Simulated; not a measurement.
**CH₆Al₂O: single points with varied inputs**

How do the results and run time of CH₆Al₂O respond when the settings are drawn wide?

The runs use an electronic-structure code, Gaussian basis; the settings change from run to run.

## (1) The molecule

The structure was relaxed beforehand with PBE0-D4 in a triple-zeta def2 set.

10 atoms, charge 0, spin multiplicity 1.

Atoms are counted from 1 here; the program's logs count them from 0.

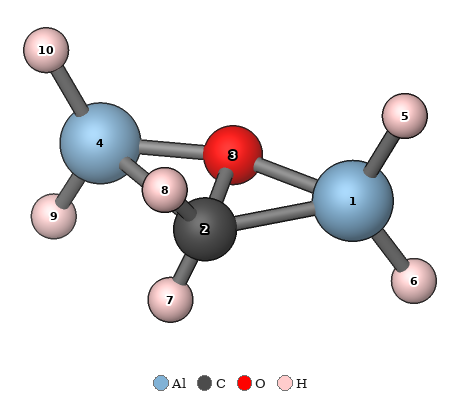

The structure; aluminium light blue, carbon dark grey, oxygen red, hydrogen pink; atoms are numbered from 1 in the order of the file.

## (2) B2GP-PLYP/6-31++G**

Set apart from the defaults: charge -1, multiplicity 2, a grid of angular degree 23, relativity set to none.

Input file in.yaml:

```yaml
crystal:
  periodic: [false, false, false]
  atoms:
    - {symbol: Al, position_ang: [-1.013836, 1.500675, 0.197456]}
    - {symbol: C, position_ang: [0.677085, 0.480511, 0.053882]}
    - {symbol: O, position_ang: [-0.631296, -0.296425, -0.037718]}
    - {symbol: Al, position_ang: [0.358867, -1.730063, -0.218264]}
    - {symbol: H, position_ang: [-1.528515, 1.831252, 1.656540]}
    - {symbol: H, position_ang: [-1.548715, 2.190650, -1.121934]}
    - {symbol: H, position_ang: [1.222525, 0.458783, -0.892218]}
    - {symbol: H, position_ang: [1.233466, 0.222395, 0.958002]}
    - {symbol: H, position_ang: [0.652728, -2.180891, -1.697872]}
    - {symbol: H, position_ang: [0.660793, -2.527986, 1.105023]}
basis:
  gaussian: {orbitals: "6-31++G**", final_grid: {core_spheres: 8, valence_spheres: 7, degree: 23}}
total_charge: -1
magnetization: {spin_polarized: true, initial_magnetization: 1}
hamiltonian: {xc: {name: B2GP-PLYP}, pseudopotentials: {relativity: none}}
output: {forces: true}
```

Started as:

```
$ dft run in.yaml --threads 2 --pin off --events-out ev --progress --plain --max-ram 4352MiB
```

The log of the run (excerpt; [...] marks lines left out):

```text
Functional definition: B2GP-PLYP
  name "B2GP-PLYP"
  cite "Karton, Tarnopolsky, Lamère, Schatz & Martin, J. Phys. Chem. A 112, 12868 (2008) doi:10.1021/jp801805p"
  cite "Becke, Phys. Rev. A 38, 3098 (1988) doi:10.1103/PhysRevA.38.3098"
  cite "Lee, Yang & Parr, Phys. Rev. B 37, 785 (1988) doi:10.1103/PhysRevB.37.785"
[...]
1036 factors; integrals over basis functions are off by at most 1.1e-3 eV
[...]
mean field -16356.58436211 eV, -601.0933884166 hartree, gradient 8.8e-6 eV, S^2 0.753972; 4 other end points of the search recorded, 0 dependent functions left out
12 core orbitals not correlated: weight in the atoms' cores, before any rotation towards them, 1.000 or more for the frozen orbitals, at most 0.000 for the correlated occupied ones
reference -16356.58448207 eV, -601.0933928248 hartree; 12, 11 occupied and 96, 97 virtual orbitals, 1036 factors
second order -15.22802188 eV of doubles, -0.00000000 eV of singles
[...]
Total energy: -16362.06656994 eV, -601.2948558384 hartree
Atom 0 at    -1.013836     1.500675     0.197456 Å, force     0.153396     0.115559     0.014106 eV/Å
Atom 1 at     0.677085     0.480511     0.053882 Å, force     0.326677     1.151309     0.145996 eV/Å
Atom 2 at    -0.631296    -0.296425    -0.037718 Å, force    -0.310660     0.430545     0.052639 eV/Å
Atom 3 at     0.358867    -1.730063    -0.218264 Å, force    -0.005929    -1.728340    -0.213098 eV/Å
Atom 4 at    -1.528515     1.831252     1.656540 Å, force    -0.154327     0.078300     0.017597 eV/Å
Atom 5 at    -1.548715     2.190650    -1.121934 Å, force    -0.154847     0.079169     0.004007 eV/Å
Atom 6 at     1.222525     0.458783    -0.892218 Å, force    -0.032524    -0.123718     0.215755 eV/Å
Atom 7 at     1.233466     0.222395     0.958002 Å, force    -0.037405    -0.066369    -0.243760 eV/Å
Atom 8 at     0.652728    -2.180891    -1.697872 Å, force     0.107250     0.040298    -0.064196 eV/Å
Atom 9 at     0.660793    -2.527986     1.105023 Å, force     0.108370     0.023248     0.070954 eV/Å
Dipole moment:    -0.106602     0.606408     0.074460 e Å
```

Run time: 11 s. Hardware: 2 threads of AMD EPYC 7B13, shared host; peak memory 0.46 GiB.

Largest force 1.741 eV/Å, ⟨S²⟩ 0.754.

## (3) B2PLYP/pcseg-2

Changes to in.yaml since step 2:

```diff
@@ -14,6 +14,4 @@
 basis:
-  gaussian: {orbitals: "6-31++G**", final_grid: {core_spheres: 8, valence_spheres: 7, degree: 23}}
-total_charge: -1
-magnetization: {spin_polarized: true, initial_magnetization: 1}
-hamiltonian: {xc: {name: B2GP-PLYP}, pseudopotentials: {relativity: none}}
+  gaussian: {orbitals: pcseg-2}
+hamiltonian: {xc: {name: B2PLYP}}
 output: {forces: true}
```

Launched as before.

The log of the run (excerpt; [...] marks lines left out):

```text
Functional definition: B2PLYP
  name "B2PLYP"
  cite "Grimme, J. Chem. Phys. 124, 034108 (2006) doi:10.1063/1.2148954"
  cite "Becke, Phys. Rev. A 38, 3098 (1988) doi:10.1103/PhysRevA.38.3098"
  cite "Lee, Yang & Parr, Phys. Rev. B 37, 785 (1988) doi:10.1103/PhysRevB.37.785"
[...]
1274 factors; integrals over basis functions are off by at most 1.1e-3 eV
[...]
mean field -16363.70866655 eV, -601.3552017756 hartree, gradient 2.0e-6 eV, S^2 0.000000; 0 other end points of the search recorded, 0 dependent functions left out
12 core orbitals not correlated: weight in the atoms' cores, before any rotation towards them, 1.000 or more for the frozen orbitals, at most 0.000 for the correlated occupied ones
reference -16363.70887442 eV, -601.3552094149 hartree; 11, 11 occupied and 189, 189 virtual orbitals, 1274 factors
second order -18.97536820 eV of doubles, -0.00000000 eV of singles
[...]
Atom 0 at    -1.013836     1.500675     0.197456 Å, force    -0.137292     0.111689     0.014917 eV/Å
Atom 1 at     0.677085     0.480511     0.053882 Å, force     0.452417     0.311402     0.037658 eV/Å
Atom 2 at    -0.631296    -0.296425    -0.037718 Å, force    -0.226323    -0.200828    -0.023758 eV/Å
Atom 3 at     0.358867    -1.730063    -0.218264 Å, force    -0.002775    -0.249549    -0.030945 eV/Å
Atom 4 at    -1.528515     1.831252     1.656540 Å, force     0.038123    -0.011077    -0.145964 eV/Å
Atom 5 at    -1.548715     2.190650    -1.121934 Å, force     0.040295    -0.048009     0.137529 eV/Å
Atom 6 at     1.222525     0.458783    -0.892218 Å, force    -0.063252    -0.019812     0.152355 eV/Å
Atom 7 at     1.233466     0.222395     0.958002 Å, force    -0.065197     0.018824    -0.152484 eV/Å
Atom 8 at     0.652728    -2.180891    -1.697872 Å, force    -0.017762     0.024788     0.158919 eV/Å
Atom 9 at     0.660793    -2.527986     1.105023 Å, force    -0.018234     0.062571    -0.148226 eV/Å
Dipole moment:     0.288100    -0.273295    -0.036542 e Å
```

Run time: 17 s. Hardware: 2 threads of AMD EPYC 7B13, shared host; peak memory 0.67 GiB.

Largest force 0.551 eV/Å, dipole 1.92 D.

## (4) wB97M-V/aug-cc-pVDZ

Options: multiplicity 3, restricted open-shell orbitals.

Changes to in.yaml since step 3:

```diff
@@ -14,4 +14,5 @@
 basis:
-  gaussian: {orbitals: pcseg-2}
-hamiltonian: {xc: {name: B2PLYP}}
+  gaussian: {orbitals: aug-cc-pVDZ}
+magnetization: {spin_polarized: false, initial_magnetization: 2}
+hamiltonian: {xc: {name: wB97M-V}}
 output: {forces: true}
```

Launched as before.

The log of the run:

```text
Functional definition: wB97M-V
  name "wB97M-V"
  cite "Mardirossian & Head-Gordon, J. Chem. Phys. 144, 214110 (2016) doi:10.1063/1.4952647"
  cite "Becke, J. Chem. Phys. 107, 8554 (1997) doi:10.1063/1.475007"
  cite "Vydrov & Van Voorhis, J. Chem. Phys. 133, 244103 (2010) doi:10.1063/1.3521275"
  # Of w^i u^j: cxij and so on, Table III.
  parameter omega = 0.3/bohr
  parameter cx = 0.15
  parameter cx01 = 1.007
  parameter cx10 = 0.259
  parameter css00 = 0.443
  parameter css04 = -1.437
  parameter css10 = -4.535
  parameter css20 = -3.390
  parameter css43 = 4.278
  parameter cos00 = 1.000
  parameter cos10 = 1.358
  parameter cos20 = 2.924
  parameter cos21 = -8.812
  parameter cos60 = -1.390
  parameter cos61 = 9.142
  parameter b = 6.0
  parameter c = 0.01
  gx(w, u) = 1 - cx + cx01*u + cx10*w
  gss(w, u) = css00 + css04*u^4 + css10*w + css20*w^2 + css43*w^4*u^3
  gos(w, u) = cos00 + cos10*w + (cos20 + cos21*u)*w^2 + (cos60 + cos61*u)*w^6
  exchange = spin_sum(e_x_unif_sr(omega)*gx(b97_w, b97_u_x)) + cx*exact_x_sr(omega) + exact_x_lr(omega)
  correlation = spin_sum(e_c_pw_mod_same_spin*gss(b97_w, b97_u_same))
      + integral(e_c_pw_mod_opposite_spin*gos(b97_w_opposite, b97_u_opposite)) + vv10(b, c)
1503 factors; integrals over basis functions are off by at most 7.7e-4 eV
653 factors; integrals over basis functions are off by at most 7.3e-6 eV
mean field evaluation 1: about -16352.9121 eV, gradient 7.0e1 eV
mean field evaluation 2: about -16352.9240 eV, gradient 7.0e1 eV
mean field evaluation 4: about -16363.4002 eV, gradient 3.5e1 eV
mean field evaluation 8: about -16367.0559 eV, gradient 1.9e0 eV
mean field evaluation 16: about -16367.3497 eV, gradient 1.4e0 eV
mean field evaluation 32: about -16230.4880 eV, gradient 1.5e2 eV
mean field evaluation 64: about -16361.2684 eV, gradient 4.0e1 eV
mean field evaluation 96: about -16362.1130 eV, gradient 7.4e0 eV
mean field -16367.80524406 eV, -601.5057482223 hartree, gradient 4.5e-6 eV, S^2 2.000000; 8 other end points of the search recorded, 0 dependent functions left out
the calculation of the forces begins
reference -16367.80534269 eV, -601.5057518470 hartree; 24, 22 occupied and 130, 132 virtual orbitals, 1503 factors
Total energy: -16367.80534269 eV, -601.5057518470 hartree
Atom 0 at    -1.013836     1.500675     0.197456 Å, force    -3.511565     2.396027     0.334638 eV/Å
Atom 1 at     0.677085     0.480511     0.053882 Å, force     0.472301    -2.704609    -0.355872 eV/Å
Atom 2 at    -0.631296    -0.296425    -0.037718 Å, force     1.825229     3.649405     0.441569 eV/Å
Atom 3 at     0.358867    -1.730063    -0.218264 Å, force     1.352099    -4.657963    -0.577947 eV/Å
Atom 4 at    -1.528515     1.831252     1.656540 Å, force     0.206893    -0.154421    -0.004565 eV/Å
Atom 5 at    -1.548715     2.190650    -1.121934 Å, force     0.204905    -0.150661    -0.038821 eV/Å
Atom 6 at     1.222525     0.458783    -0.892218 Å, force    -0.036067     0.644352    -0.105539 eV/Å
Atom 7 at     1.233466     0.222395     0.958002 Å, force    -0.035224     0.595758     0.258092 eV/Å
Atom 8 at     0.652728    -2.180891    -1.697872 Å, force    -0.239785     0.203416    -0.074142 eV/Å
Atom 9 at     0.660793    -2.527986     1.105023 Å, force    -0.238787     0.178696     0.122587 eV/Å
Dipole moment:     0.077040     0.697075     0.084507 e Å
```

It took 1.8 min on 2 threads of AMD EPYC 7B13, shared host; peak memory 0.99 GiB.

Largest force 4.885 eV/Å, dipole 3.39 D.

## (5) CAM-B3LYP/def2-SVPD

Set apart from the defaults: charge -1, multiplicity 2, atoms shaken by 0.03 Å, high accuracy.

Input file in.yaml:

```yaml
crystal:
  periodic: [false, false, false]
  atoms:
    - {symbol: Al, position_ang: [-1.012683, 1.523850, 0.193295]}
    - {symbol: C, position_ang: [0.685700, 0.486833, 0.043433]}
    - {symbol: O, position_ang: [-0.602298, -0.291284, -0.052275]}
    - {symbol: Al, position_ang: [0.364198, -1.698087, -0.267665]}
    - {symbol: H, position_ang: [-1.474393, 1.834709, 1.667871]}
    - {symbol: H, position_ang: [-1.540561, 2.110225, -1.199202]}
    - {symbol: H, position_ang: [1.243579, 0.459801, -0.854954]}
    - {symbol: H, position_ang: [1.241792, 0.242783, 0.938497]}
    - {symbol: H, position_ang: [0.629703, -2.160253, -1.658263]}
    - {symbol: H, position_ang: [0.656478, -2.525505, 1.067761]}
basis:
  gaussian: {orbitals: def2-SVPD}
total_charge: -1
magnetization: {spin_polarized: true, initial_magnetization: 1}
hamiltonian: {xc: {name: CAM-B3LYP}}
accuracy: high
output: {forces: true}
```

Same command.

The log of the run (excerpt; [...] marks lines left out):

```text
Functional definition: CAM-B3LYP
  name "CAM-B3LYP"
  cite "Yanai, Tew & Handy, Chem. Phys. Lett. 393, 51 (2004) doi:10.1016/j.cplett.2004.06.011"
  cite "Iikura, Tsuneda, Yanai & Hirao, J. Chem. Phys. 115, 3540 (2001) doi:10.1063/1.1383587"
  cite "Becke, Phys. Rev. A 38, 3098 (1988) doi:10.1103/PhysRevA.38.3098"
  cite "Lee, Yang & Parr, Phys. Rev. B 37, 785 (1988) doi:10.1103/PhysRevB.37.785"
  cite "Vosko, Wilk & Nusair, Can. J. Phys. 58, 1200 (1980) doi:10.1139/p80-159"
[...]
  # Exact exchange under (alpha + beta erf(omega r))/r, Becke's under what is left of 1/r.
[...]
2799 factors; integrals over basis functions are off by at most 3.4e-9 eV
711 factors; integrals over basis functions are off by at most 1.9e-9 eV
[...]
mean field -16367.73707114 eV, -601.5032429138 hartree, gradient 7.0e-8 eV, S^2 0.755526; 6 other end points of the search recorded, 0 dependent functions left out
[...]
Atom 0 at    -1.012683     1.523850     0.193295 Å, force     0.586371    -0.442255    -0.440370 eV/Å
Atom 1 at     0.685700     0.486833     0.043433 Å, force    -1.135754     1.548712     1.024151 eV/Å
Atom 2 at    -0.602298    -0.291284    -0.052275 Å, force    -0.351050     1.732337     0.275713 eV/Å
Atom 3 at     0.364198    -1.698087    -0.267665 Å, force     0.218057    -2.548645     1.186340 eV/Å
Atom 4 at    -1.474393     1.834709     1.667871 Å, force    -0.301906     0.149242     0.056362 eV/Å
Atom 5 at    -1.540561     2.110225    -1.199202 Å, force    -0.200852     0.121399     0.275164 eV/Å
Atom 6 at     1.243579     0.459801    -0.854954 Å, force     0.628548    -0.111788    -1.209807 eV/Å
Atom 7 at     1.241792     0.242783     0.938497 Å, force     0.170752    -0.228508     0.358677 eV/Å
Atom 8 at     0.629703    -2.160253    -1.658263 Å, force     0.334094    -0.346442    -1.465451 eV/Å
Atom 9 at     0.656478    -2.525505     1.067761 Å, force     0.051741     0.125946    -0.060779 eV/Å
Dipole moment:     0.077035     0.872030     0.099397 e Å
```

Wall time 31 s (2 threads of AMD EPYC 7B13, shared host); peak memory 1.1 GiB.

Largest force 2.820 eV/Å, ⟨S²⟩ 0.756.

(Continued in part 2 of 2.)
